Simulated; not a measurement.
# TiTe2 (1T (CdI2) bulk type): testing the settings of Wannier runs

Aim: run 2 Wannier inputs for TiTe2 (1T (CdI2) bulk type) as typed, and read from each log whether it ends well.

Computed with an electronic-structure code (plane waves, PAW; the settings change from run to run, as each input shows, unless a step's input says otherwise).

**What is known from experiment.**

The values concern the trigonal 1T phase of TiTe₂ (P-3m1).

Rietveld refinement of synchrotron powder diffraction at about 0.36 GPa gave a = 3.764 Å, c = 6.467 Å and a cell volume of 79.36 Å³ [1]. The polycrystalline sample contained a little elemental tellurium [1]. A calculated cell is best relaxed at that pressure; thermal expansion and zero-point motion then leave the measured volume larger than the static one, by roughly 1%.

A Murnaghan fit to volumes up to about 8 GPa gave B₀ = 28.6 GPa with B₀′ = 7.19 [1]. The two parameters are correlated, and the fit spans an anomaly in c/a near 2 GPa, so comparing volumes over the same range is a better test than comparing B₀ alone. At about 8 GPa a first-order transition to a monoclinic C2/m phase sets in, and the phases coexist up to 16 GPa [1]. This onset need not coincide with a calculated enthalpy crossing.

Raman scattering from the powder at ambient conditions put Eg at 105 cm⁻¹ and A1g at 143 cm⁻¹; earlier single-crystal work, quoted in the same paper, gave 102 and 145 cm⁻¹ [1]. The differences have opposite signs, so no uniform frequency shift explains them. Up to about 2 GPa, Eg rises by 3.07 ± 0.67 cm⁻¹/GPa [1]. Its Grüneisen parameter, 0.84, was derived from this slope and the bulk modulus [1], and is not an independent check.

Normal-emission photoemission from a cleaved crystal placed the bonding Te 5pxy states along Γ–A about 1.7 eV below the Fermi level, from a weak peak without dispersion [2]. Spin-orbit coupling splits these states by a few tenths of an eV and belongs in the calculation.

Sources

[1] "Switching of the topologically trivial and non-trivial quantum phase transitions in compressed 1T-TiTe2: Experiments and Theory" (2017, arXiv:1709.00815)
[2] "Three-dimensional band structure of layered TiTe2: Photoemission final-state effects" (2006, arXiv:cond-mat/0604285)

This is context; the session makes no direct comparison.

### Step 1. Starting point

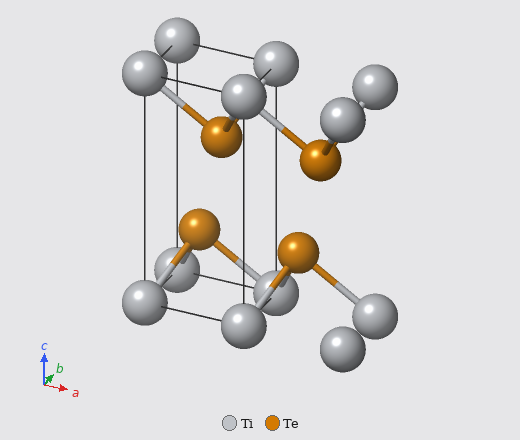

Start, viewed slightly off an axis; titanium light grey, tellurium orange. 2×1×1 cells are drawn. Atoms on the faces are drawn again on the opposite ones.

As a file:

```
CELL_PARAMETERS angstrom
3.79083 0.00000 0.00000
-1.89542 3.28296 0.00000
0.00000 0.00000 6.55416
ATOMIC_POSITIONS crystal
Ti 0.00000 0.00000 0.00000
Te 0.33333 0.66667 0.25782
Te 0.66667 0.33333 0.74218
```

The cell was relaxed beforehand with r2SCAN+rVV10; those runs aren't shown. No spin polarisation is used; should the compound be magnetic, its bands and low-energy spectrum would differ. No run includes spin-orbit coupling, which matters for Te.

### Step 2. Run 1

input.yaml reads:

```yaml
crystal:
  lattice:
    - [3.7908320878, 0.0, 0.0]
    - [-1.8954160439, 3.2829568895, 0.0]
    - [0.0, 0.0, 6.55416263]
  atoms:
    - { symbol: Ti, position: [0.0, 0.0, 0.0] }
    - { symbol: Te, position: [0.3333333333, 0.6666666667, 0.2578174199] }
    - { symbol: Te, position: [0.6666666667, 0.3333333333, 0.7421825801] }
kpoints:
  mp_grid: { grid: [6, 6, 4] }
  band_path:
    path:
      - [[0.0, 0.0, 0.0], [0.5, -3.250322388324e-17, 5.495365771619e-18], [0.3333333333333, 0.3333333333333, 1.099073154326e-17], [0.0, 0.0, 0.0], [-8.17934268069e-46, -1.096825587519e-35, 0.5], [0.5, -3.111320004379e-17, 0.5], [0.3333333333333, 0.3333333333333, 0.5], [-8.17934268069e-46, -1.096825587519e-35, 0.5]]
      - [[0.5, -3.111320004379e-17, 0.5], [0.5, -3.250322388324e-17, 5.495365771619e-18]]
      - [[0.3333333333333, 0.3333333333333, 0.5], [0.3333333333333, 0.3333333333333, 1.099073154326e-17]]
    npoints: 10
hamiltonian:
  xc: pbe
scf:
  occupations: { method: fermi_dirac, width: 0.02 }
  n_extra_bands: 6
output:
  forces: false
  stress: false
  eigenvalues: true
  wannier:
    kmesh: [1, 1, 1]
    projections: [{ species: Te, l: p, shell: 5 }]
    minimise: true
    write_hr: true
    conv_tol: 1.0e-08
    max_iter: 1000
```

The run is started by

```
dft run input.yaml --threads 4 --pin off --max-ram 3686MiB --backend cpu --events-out ev --progress --plain --runs-dir out
```

The program printed:

```text
Warning: RAYON_NUM_THREADS=4 ignored (pool sized by the plan → 4); use --threads N
scf.n_extra_bands = 6 over 22 filled bands (N_el = 44.0): the run solves 28 bands
Engine: dft, aarch64-unknown-linux-gnu
Pseudopotentials: kind: paw
Pseudopotential: Ti, paw, valence charge 12, recommended cutoff 420 eV (normal), Ti.paw
Pseudopotential: Te, paw, valence charge 16, recommended cutoff 420 eV (normal), Te.paw
Functional definition: PBE
  parameter kappa = 0.804
  parameter beta = 0.06672455060314922
  exchange = pbe_x(kappa = kappa, mu = beta*pi^2/3)
  correlation = pbe_c(beta = beta)
Crystal: 3 atoms, lattice volume = 81.567 Å³
Basis set: ecut = 420 eV, 1605 PW (Γ)
Bands: 28, of which v1, the nominal top of the filled ones, is band 22 counted from 1 (21 counted from 0)
Symmetry: 12 space group operations
Space group: P-3m1 (ITA 164), of the structure as read, at distance tolerance 4.3e-5 Å
k-points: 24 of 144
Non-local potential: Ti, projectors of the file, l = 0: 3, l = 1: 2, l = 2: 3, l = 3: 1
Non-local potential: Te, projectors of the file, l = 0: 2, l = 1: 2, l = 2: 2, l = 3: 2
PAW form: soft (Blöchl's): semilocal exchange-correlation on the pseudo side does not see the compensation charge
PAW one-centre angular grid: Ti, 590 points (default); XC on 64 Gauss nodes
PAW one-centre angular grid: Te, 590 points (default); XC on 64 Gauss nodes
Initial density: superposition of atomic densities (neutral atoms: chi_scale 0, normalization atom), corrected by the library's trained network
Initial wavefunctions: pseudopotential atomic-orbital guess
Functional: x = pbe(κ = 0.804, μ = 0.2195149727645171), c = pbe(β = 0.06672455060314922)
SCF iter   1: F=—  HF=-16461.676512 eV  |F-HF|=—  |Δ(HF+E_count)|=         —  Δρ=2.84e-3  dr2=8.06e-3  ethr=1.77e-3  ⟨swp⟩=6.4  Hψ=3085  notcnv=0
preconditioner: auto → LDOS  [insulator: Δε(μ)=0.070 eV  Ē_g=6.902 eV  σ=0.020 eV  W_gap=0.70  n_scr=22 (ndim 8)  ℏωp=16.4 eV  f_vac=0.018  D(μ)=1.35/eV (n_scr^D=2)  ε∞_Penn≈6.7  β→1.0]
SCF iter   2: F=—  HF=-16461.677023 eV  |F-HF|=—  |Δ(HF+E_count)|=   5.11e-4  Δρ=3.01e-3  dr2=1.26e-2  ethr=1.83e-5  ⟨swp⟩=2.8  Hψ=1541  notcnv=0  defer=24
SCF iter   3: F=—  HF=-16461.675295 eV  |F-HF|=—  |Δ(HF+E_count)|=   1.73e-3  Δρ=8.48e-4  dr2=1.05e-3  ethr=1.83e-5  ⟨swp⟩=3.1  Hψ=1276  notcnv=0  defer=24
SCF iter   4: F=—  HF=-16461.675177 eV  |F-HF|=—  |Δ(HF+E_count)|=   1.18e-4  Δρ=1.39e-4  dr2=2.43e-5  ethr=2.38e-6  ⟨swp⟩=1.2  Hψ=652  notcnv=0  defer=24
SCF iter   5: F=—  HF=-16461.675174 eV  |F-HF|=—  |Δ(HF+E_count)|=   3.33e-6  Δρ=2.46e-5  dr2=9.52e-7  ethr=5.52e-8  ⟨swp⟩=2.0  Hψ=1147  notcnv=0  defer=24
SCF iter   6: F=—  HF=-16461.675174 eV  |F-HF|=—  |Δ(HF+E_count)|=   1.03e-7  Δρ=9.46e-6  dr2=1.40e-7  ethr=2.27e-10  ⟨swp⟩=8.1  Hψ=2155  notcnv=0
SCF iter   7: F=-16461.675174 eV  HF=-16461.675174 eV  |F-HF|=2.36e-10  |Δ(HF+E_count)|=   4.33e-9  Δρ=2.56e-6  dr2=4.23e-9  ethr=2.27e-10  ⟨swp⟩=3.0  Hψ=1395  notcnv=0
SCF 1 converged in 7 iterations: F = -16461.675174 eV  dr2 = 4.23e-9
NSCF: frozen V_eff on 93 k-points
NSCF: frozen V_eff on 1 k-points
NSCF: frozen V_eff on 1 k-points
SCF converged after 7 iterations
Free energy (F): -16461.675174 eV
Harris-Foulkes:  -16461.675174 eV  (|F-HF|=2.36e-10)
Internal energy: -16461.673297 eV  (E = F + TS)
E sigma→0 (E₀):  -16461.674235 eV
Entropy (-TS):   -0.001878 eV (-0.626 meV/atom)
Fermi energy:    10.027487 eV
--- Per-component energies (eV) ---
  E_band       = -678.961279
  E_kinetic    = 633.097317
  E_local      = -3531.534471  (includes V_loc(G=0)·N_el)
  E_nonlocal   = -611.948830
  E_hartree    = 2046.762517
  E_xc         = -346.447035
  E_vxc        = -330.811938  (∫ρ·V_xc dr)
  E_paw        = -10372.640739  (= ΣΔE_a)
  E_vpaw       = -931.287261  (= ΣTr[D̂ρ^β])
  E_aug_tail   = -0.000249  (compensation charges beyond the density's cutoff)
  E_ewald      = -4278.961807
  E_smearing   = -0.001878  (= −TS)
  E_closure    = 0.000000  (closes the sum)
  Σ components = -16461.675174   (vs F -16461.675174, Δ=0.00e0)
--- Band table (eV; the first three rows and the last of 24) ---
  k-point 0: bands = ["-47.4369", "-26.4807", "-26.4807", "-26.4756", "-26.4756", "-26.4593", "-26.4593", "-26.4576", "-26.4576", "-26.4527", "-26.4508", "-23.6872", "-23.6872", "-23.6632", "-2.3245", "-0.8800", "4.8954", "8.2980", "8.2980", "10.4102", "10.4117", "10.4117", "10.4957", "11.0365", "11.0365", "13.1355", "13.1355", "15.1308"]
  k-point 1: bands = ["-47.4369", "-26.4816", "-26.4816", "-26.4748", "-26.4748", "-26.4591", "-26.4591", "-26.4577", "-26.4577", "-26.4525", "-26.4511", "-23.6872", "-23.6872", "-23.6632", "-2.1765", "-1.1469", "5.4993", "8.3275", "8.3275", "9.0025", "10.4067", "10.4067", "10.8967", "10.8967", "10.9573", "13.3257", "13.3257", "15.2864"]
  k-point 2: bands = ["-47.4369", "-26.4824", "-26.4824", "-26.4742", "-26.4742", "-26.4587", "-26.4587", "-26.4579", "-26.4579", "-26.4518", "-26.4517", "-23.6872", "-23.6872", "-23.6632", "-1.8911", "-1.5407", "6.6586", "7.4993", "8.3585", "8.3585", "10.4024", "10.4024", "10.7688", "10.7688", "11.0401", "13.5093", "13.5093", "15.5151"]
  k-point 23: bands = ["-47.4341", "-26.4818", "-26.4751", "-26.4751", "-26.4707", "-26.4598", "-26.4598", "-26.4582", "-26.4576", "-26.4463", "-26.4463", "-23.7185", "-23.7185", "-23.6420", "-0.3359", "-0.3359", "6.0160", "6.0160", "6.3105", "6.9010", "8.3048", "8.3048", "10.9748", "11.0406", "11.0406", "12.9701", "12.9701", "15.7234"]
Wannier search: line search 1 of at most 1000: gauge-dependent spread (as the search counts it) 2.2022808 Å², largest recent change 1.1e0 Å² and fall left 2.9e-2 Å² against conv_tol 1.0e-8 Å², 0 stops escaped
```

It took 3.7 s on 4 threads of Arm Neoverse N1, shared host; peak memory 0.45 GiB.

wannier.win names the bands that the functions span: combinations of 15-25 (counted from 1; 22 are filled by count, though the bands overlap). Combinations are drawn from entangled bands, so such a model needn't follow any one band.

The head of wannier.spreads.toml:

```toml
omega_i_ang2 = 6.5042815941179315
omega_d_ang2 = 0.23242503304926906
omega_od_ang2 = 0.7351689268289522
omega_total_ang2 = 7.471875553996153
least_projectability = 0.5671320106753251
b_vectors_match_mmn = true
n_iter = 81
converged = true
rejected_fitted_steps = 10
```

The functions (centres in Å, on-site energies from the highest level of the last filled band):

```tsv
n	x	y	z	spread (Å²)	on-site (eV)	nearest atoms	distance (Å)
1	0.133	2.270	1.288	1.232	-1.347	Te2	0.43
2	0.000	2.041	1.178	1.301	-1.998	Te2	0.53
3	-0.133	2.270	1.288	1.232	-1.347	Te2	0.43
4	1.895	1.432	5.221	1.237	-0.554	Te3	0.49
5	2.049	1.032	5.234	1.235	-1.582	Te3	0.41
6	1.742	1.032	5.234	1.235	-1.582	Te3	0.41
```

Along the path each interpolated band stays within 1.81, 0.95, 1.33, 0.89, 0.63, 0.74 eV of the nearest computed level, from the lowest band up.

Misses of an eV or more mean that the model does not follow those bands.

**Diagnosis.** The run ends without an error, but its result can't be used. The Wannier mesh is a single point. To mend it, use at least a few divisions an axis.

### Step 3. Run 2

input.yaml: that of step 2 with these lines changed.

```diff
@@ -27,3 +27,3 @@
   wannier:
-    kmesh: [1, 1, 1]
+    kmesh: [6, 6, 4]
     projections: [{ species: Te, l: p, shell: 5 }]
@@ -33 +33,2 @@
     max_iter: 1000
+    stability_check: false
```

The run is started by

```
dft run input.yaml --threads 4 --pin off --max-ram 3686MiB --backend cpu --events-out ev --progress --plain --runs-dir out
```

The program printed:

```text
Warning: RAYON_NUM_THREADS=4 ignored (pool sized by the plan → 4); use --threads N
scf.n_extra_bands = 6 over 22 filled bands (N_el = 44.0): the run solves 28 bands
[... 9 set-up lines as earlier in the session ...]
Crystal: 3 atoms, lattice volume = 81.567 Å³
Basis set: ecut = 420 eV, 1605 PW (Γ)
Bands: 28, of which v1, the nominal top of the filled ones, is band 22 counted from 1 (21 counted from 0)
[... 2 set-up lines as earlier in the session ...]
k-points: 24 of 144
[... 8 set-up lines as earlier in the session ...]
SCF iter   1: F=—  HF=-16461.676512 eV  |F-HF|=—  |Δ(HF+E_count)|=         —  Δρ=2.84e-3  dr2=8.06e-3  ethr=1.77e-3  ⟨swp⟩=6.4  Hψ=3085  notcnv=0
preconditioner: auto → LDOS  [insulator: Δε(μ)=0.070 eV  Ē_g=6.902 eV  σ=0.020 eV  W_gap=0.70  n_scr=22 (ndim 8)  ℏωp=16.4 eV  f_vac=0.018  D(μ)=1.35/eV (n_scr^D=2)  ε∞_Penn≈6.7  β→1.0]
SCF iter   2: F=—  HF=-16461.677023 eV  |F-HF|=—  |Δ(HF+E_count)|=   5.11e-4  Δρ=3.01e-3  dr2=1.26e-2  ethr=1.83e-5  ⟨swp⟩=2.8  Hψ=1541  notcnv=0  defer=24
SCF iter   3: F=—  HF=-16461.675295 eV  |F-HF|=—  |Δ(HF+E_count)|=   1.73e-3  Δρ=8.48e-4  dr2=1.05e-3  ethr=1.83e-5  ⟨swp⟩=3.1  Hψ=1276  notcnv=0  defer=24
SCF iter   4: F=—  HF=-16461.675177 eV  |F-HF|=—  |Δ(HF+E_count)|=   1.18e-4  Δρ=1.39e-4  dr2=2.43e-5  ethr=2.38e-6  ⟨swp⟩=1.2  Hψ=652  notcnv=0  defer=24
SCF iter   5: F=—  HF=-16461.675174 eV  |F-HF|=—  |Δ(HF+E_count)|=   3.33e-6  Δρ=2.46e-5  dr2=9.52e-7  ethr=5.52e-8  ⟨swp⟩=2.0  Hψ=1147  notcnv=0  defer=24
SCF iter   6: F=—  HF=-16461.675174 eV  |F-HF|=—  |Δ(HF+E_count)|=   1.03e-7  Δρ=9.46e-6  dr2=1.40e-7  ethr=2.27e-10  ⟨swp⟩=8.1  Hψ=2155  notcnv=0
SCF iter   7: F=-16461.675174 eV  HF=-16461.675174 eV  |F-HF|=2.36e-10  |Δ(HF+E_count)|=   4.33e-9  Δρ=2.56e-6  dr2=4.23e-9  ethr=2.27e-10  ⟨swp⟩=3.0  Hψ=1395  notcnv=0
SCF 1 converged in 7 iterations: F = -16461.675174 eV  dr2 = 4.23e-9
NSCF: frozen V_eff on 93 k-points
NSCF: frozen V_eff on 27 k-points
the Wannier pass solved 27 of the 144 points of its mesh, and has the states at the others by symmetry: states obtained by the crystal's operations at points that were solved too leave a residual of 2.79e-13 eV (read by the count's bands and the next), within 1.11e-5 eV
NSCF: frozen V_eff on 27 k-points
the Wannier pass solved 27 of the 144 points of its mesh, and has the states at the others by symmetry: states obtained by the crystal's operations at points that were solved too leave a residual of 3.47e-13 eV (read by the count's bands and the next), within 1.11e-5 eV
SCF converged after 7 iterations
Free energy (F): -16461.675174 eV
Harris-Foulkes:  -16461.675174 eV  (|F-HF|=2.36e-10)
Internal energy: -16461.673297 eV  (E = F + TS)
E sigma→0 (E₀):  -16461.674235 eV
Entropy (-TS):   -0.001878 eV (-0.626 meV/atom)
Fermi energy:    10.027487 eV
--- Per-component energies (eV) ---
  E_band       = -678.961279
  E_kinetic    = 633.097317
  E_local      = -3531.534471  (includes V_loc(G=0)·N_el)
  E_nonlocal   = -611.948830
  E_hartree    = 2046.762517
  E_xc         = -346.447035
  E_vxc        = -330.811938  (∫ρ·V_xc dr)
  E_paw        = -10372.640739  (= ΣΔE_a)
  E_vpaw       = -931.287261  (= ΣTr[D̂ρ^β])
  E_aug_tail   = -0.000249  (compensation charges beyond the density's cutoff)
  E_ewald      = -4278.961807
  E_smearing   = -0.001878  (= −TS)
  E_closure    = 0.000000  (closes the sum)
  Σ components = -16461.675174   (vs F -16461.675174, Δ=0.00e0)
--- Band table (eV; the first three rows and the last of 24) ---
  k-point 0: bands = ["-47.4369", "-26.4807", "-26.4807", "-26.4756", "-26.4756", "-26.4593", "-26.4593", "-26.4576", "-26.4576", "-26.4527", "-26.4508", "-23.6872", "-23.6872", "-23.6632", "-2.3245", "-0.8800", "4.8954", "8.2980", "8.2980", "10.4102", "10.4117", "10.4117", "10.4957", "11.0365", "11.0365", "13.1355", "13.1355", "15.1308"]
  k-point 1: bands = ["-47.4369", "-26.4816", "-26.4816", "-26.4748", "-26.4748", "-26.4591", "-26.4591", "-26.4577", "-26.4577", "-26.4525", "-26.4511", "-23.6872", "-23.6872", "-23.6632", "-2.1765", "-1.1469", "5.4993", "8.3275", "8.3275", "9.0025", "10.4067", "10.4067", "10.8967", "10.8967", "10.9573", "13.3257", "13.3257", "15.2864"]
  k-point 2: bands = ["-47.4369", "-26.4824", "-26.4824", "-26.4742", "-26.4742", "-26.4587", "-26.4587", "-26.4579", "-26.4579", "-26.4518", "-26.4517", "-23.6872", "-23.6872", "-23.6632", "-1.8911", "-1.5407", "6.6586", "7.4993", "8.3585", "8.3585", "10.4024", "10.4024", "10.7688", "10.7688", "11.0401", "13.5093", "13.5093", "15.5151"]
  k-point 23: bands = ["-47.4341", "-26.4818", "-26.4751", "-26.4751", "-26.4707", "-26.4598", "-26.4598", "-26.4582", "-26.4576", "-26.4463", "-26.4463", "-23.7185", "-23.7185", "-23.6420", "-0.3359", "-0.3359", "6.0160", "6.0160", "6.3105", "6.9010", "8.3048", "8.3048", "10.9748", "11.0406", "11.0406", "12.9701", "12.9701", "15.7234"]
Wannier search: line search 1 of at most 1000: gauge-dependent spread (as the search counts it) 1.1184727 Å², largest recent change 9.8e-2 Å² against conv_tol 1.0e-8 Å², 0 stops escaped
Wannier search: line search 100 of at most 1000: gauge-dependent spread (as the search counts it) 1.0736735 Å², largest recent change 5.5e-5 Å² against conv_tol 1.0e-8 Å², 0 stops escaped
Wannier search: line search 200 of at most 1000: gauge-dependent spread (as the search counts it) 1.0730693 Å², largest recent change 6.2e-7 Å² against conv_tol 1.0e-8 Å², 0 stops escaped
Wannier search: line search 300 of at most 1000: gauge-dependent spread (as the search counts it) 1.0730354 Å², largest recent change 1.2e-7 Å² against conv_tol 1.0e-8 Å², 0 stops escaped
```

It took 8.4 s on 4 threads of Arm Neoverse N1, shared host; peak memory 0.48 GiB.

wannier.win names the bands that the functions span: combinations of 17-25 (counted from 1; 22 are filled by count, though the bands overlap). Combinations are drawn from entangled bands, so such a model needn't follow any one band.

The head of wannier.spreads.toml:

```toml
omega_i_ang2 = 19.947687150265253
omega_d_ang2 = 0.07763532059978286
omega_od_ang2 = 0.9953988346005831
omega_total_ang2 = 21.020721305465617
least_projectability = 0.54651245154492
b_vectors_match_mmn = true
n_iter = 344
converged = true
```

The functions (centres in Å, on-site energies from the highest level of the last filled band):

```tsv
n	x	y	z	spread (Å²)	on-site (eV)	nearest atoms	distance (Å)
1	0.000	2.219	1.485	3.672	-2.849	Te2	0.21
2	0.000	2.317	1.323	3.418	-2.811	Te2	0.39
3	0.000	2.025	1.327	3.421	-2.808	Te2	0.40
4	1.895	1.064	5.069	3.672	-2.849	Te3	0.21
5	1.895	0.966	5.231	3.418	-2.811	Te3	0.39
6	1.895	1.258	5.227	3.421	-2.808	Te3	0.40
```

Along the path each interpolated band stays within 0.05, 0.08, 0.06, 0.21, 0.31, 0.48 eV of the nearest computed level, from the lowest band up.

### Step 4. Summary

| run | settings | ended | result | fault | time |
| --- | --- | --- | --- | --- | --- |
| 1 | PBE, 6 functions, 1×1×1 | converged | spread 7.47 Å² | the Wannier mesh is a single point | 3.7 s |
| 2 | PBE, 6 functions, 6×6×4 | converged | spread 21.02 Å² |  | 8.4 s |

In words: 2 converged. These numbers test the settings; they aren't properties of the solid.
